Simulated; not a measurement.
The system is EuCo2Ge2, space group I4/mmm.

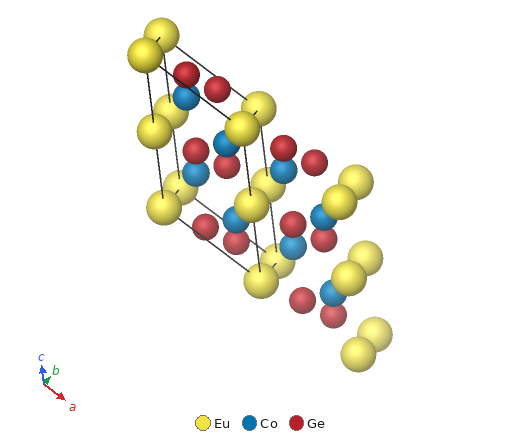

The structure (europium yellow, cobalt blue, germanium red). 2×1×1 cells are drawn. Some periodic images of atoms are drawn too.

It takes space group I4/mmm (No. 139, tetragonal). The conventional cell has a = 4.040 Å, b = 4.040 Å, c = 10.470 Å, α = 90.00°, β = 90.00°, γ = 90.00°. Nearest to Eu lie 8 Ge at 3.19 Å and 8 Co at 3.31 Å. Nearest to Co lie 4 Ge at 2.35 Å and 4 Co at 2.86 Å and 4 Eu at 3.31 Å. Ge has 4 Co at 2.35 Å and 1 Ge at 2.85 Å and 4 Eu at 3.19 Å nearest. Farther neighbours are not listed.

```cif
data_structure
_symmetry_space_group_name_H-M 'P 1'
_symmetry_Int_Tables_number 1
_cell_length_a 5.9637
_cell_length_b 5.9637
_cell_length_c 11.9275
_cell_angle_alpha 140.403
_cell_angle_beta 140.403
_cell_angle_gamma 57.242
_cell_volume 170.89
loop_
_atom_site_label
_atom_site_type_symbol
_atom_site_fract_x
_atom_site_fract_y
_atom_site_fract_z
_atom_site_occupancy
Eu1 Eu 0.00000 0.00000 0.00000 1
Eu2 Eu 0.00000 0.00000 0.50000 1
Co3 Co 0.75000 0.25000 0.25000 1
Co4 Co 0.75000 0.25000 0.75000 1
Co5 Co 0.25000 0.75000 0.25000 1
Co6 Co 0.25000 0.75000 0.75000 1
Ge7 Ge 0.36384 0.36384 0.00000 1
Ge8 Ge 0.36384 0.36384 0.50000 1
Ge9 Ge 0.63616 0.63616 0.00000 1
Ge10 Ge 0.63616 0.63616 0.50000 1
```

Level of theory: PBE with U = 6 eV on Eu f; plane-wave spin-polarised DFT, collinear, PAW, self-consistent single point; PAW set soft_1. Settings: cutoff 420 eV, 10×10×5 k-mesh, Fermi-Dirac occupations, smearing width 0.05 eV, search for lower states off, initial order antiferro q=(0,0,1/2) +-+-+-, supercell matrix ([1, 0, 0], [0, 1, 0], [0, 0, 2]), start orbitals atoms, PAW set soft 1, starting moments 7 -7 2 -2 2 -2 0 0 0 0 μB. Functional: PBE with U = 6 eV on Eu f. The cell is a database entry; whether it is the phase that this substance takes at low temperature was not checked, so the results belong to this structure alone. The program's own search for lower states was off in the run that this rests on. The 4f shell is half filled, so it carries no orbital moment to first order.

Question: Give the site moment at this level of theory.

By Hund's rule a half-filled 4f shell holds seven parallel spins, so Eu carries about 7 μB. Opposed moments of equal size cancel, so the cell has no net moment. Symmetry leaves 3 kinds of site among the 10 atoms, and equivalent atoms carry values of equal size. Of the site moment by atom, the largest in size is 6.88 μB, on Eu1.

Site moment by atom:

```
atom  site moment (μB)
 Eu1              6.88
 Eu2             -6.88
 Co3              0.00
 Co4              0.00
 Co5              0.00
 Co6              0.00
 Ge7              0.00
 Ge8              0.00
 Ge9              0.00
Ge10              0.00
```

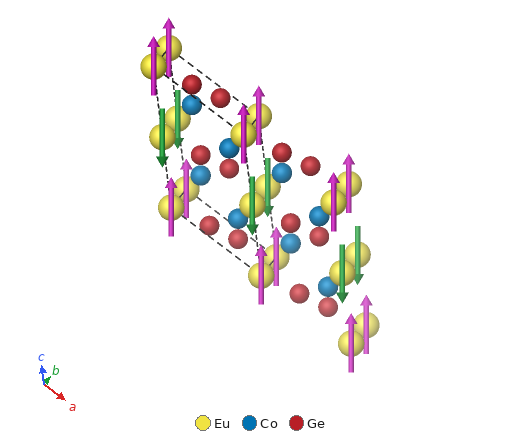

Site moment as arrows, the longest 6.88 μB. Up and down stand for the sign. Arrows give size and sign along the axis of quantisation, drawn up and down the page. The two directions have two colours. 2×1×1 cells are drawn.

Cost of the run (SCF, PBE+U, spin-polarised, EuCo2Ge2, 10 atoms, k-mesh 10×10×5, cutoff 420 eV): 2.6 min of wall time on 4 threads of Arm Neoverse V1, shared host.

[Logs and program files are shortened in this print: banners, set-up blocks, solver, clock and traceback lines can be left out without a mark of their own.]

[Logs are printed without paths, hosts, clocks, repeated set-up lines and the standing remarks that a program may print on its own settings, such as how far it seeks lower states.]

[Hosts, paths, dates, database ids (printed as entryN), source tags and the programs' standing remarks are cut or masked in the printed files.]

[Where a cell is said to come from a database of computed structures, the database is the Materials Project.]
